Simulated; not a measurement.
## Single-point calculation, with input and output: CH$_{3}$BClN

System: CH$_{3}$BClN.
Method: RKS SPW92 (LDA)/def2-TZVPP.

The geometry comes from this level: PBE0-D4/def2-TZVP.

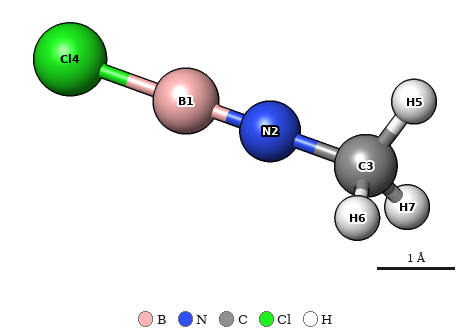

*The structure (ball-and-stick view, seen at a tilt; atoms are numbered from 1 in the order of the input).*

## Input file
```yaml
crystal:
  periodic: [false, false, false]
  atoms:
    - {symbol: B, position_ang: [-1.307934, 0.943659, -0.050174]}
    - {symbol: N, position_ang: [-0.380069, 0.270521, 0.405555]}
    - {symbol: C, position_ang: [0.674035, -0.494166, 0.923192]}
    - {symbol: Cl, position_ang: [-2.583467, 1.869014, -0.676672]}
    - {symbol: H, position_ang: [1.643885, -0.079043, 0.631365]}
    - {symbol: H, position_ang: [0.640189, -0.524871, 2.016809]}
    - {symbol: H, position_ang: [0.629883, -1.525559, 0.559350]}
basis:
  gaussian: {orbitals: def2-TZVPP}
hamiltonian: {xc: lda}
```

Run on 4 threads of Arm Neoverse V1, 23 GiB of memory available, shared host.

Run as:
```bash
dft run in.yaml --threads 4 --pin off --events-out ev --progress --plain --max-ram 9574MiB
```

## Output
```
Functional definition: SPW92
  name "SPW92"
  cite "Dirac, Proc. Camb. Phil. Soc. 26, 376 (1930) doi:10.1017/S0305004100016108"
  cite "Slater, Phys. Rev. 81, 385 (1951) doi:10.1103/PhysRev.81.385"
  cite "Perdew & Wang, Phys. Rev. B 45, 13244 (1992) doi:10.1103/PhysRevB.45.13244"
  exchange = slater_x
  correlation = pw_c
975 factors; their error is unknown
mean field evaluation 1: about -15691.8303 eV, gradient 8.4e1 eV
mean field evaluation 2: about -15601.7182 eV, gradient 1.8e2 eV
mean field evaluation 4: about -15705.4772 eV, gradient 2.9e1 eV
mean field evaluation 8: about -15707.2566 eV, gradient 2.6e-1 eV
mean field evaluation 16: about -15707.2377 eV, gradient 4.3e-4 eV
mean field -15707.23774724 eV, -577.2303404628 hartree, gradient 5.6e-5 eV, S^2 0.000000; 0 other end points of the search recorded, 0 dependent functions left out
reference -15707.23778485 eV, -577.2303418451 hartree; 19, 19 occupied and 158, 158 virtual orbitals, 975 factors
Total energy: -15707.23778485 eV, -577.2303418451 hartree
```

## Results in brief

```csv
quantity,value
outcome,converged
total energy,−15707.2378 eV
SCF solution under orbital rotations,stable
wall time,0.65 s (CPU time 2.1 s)
peak memory,0.49 GiB
```
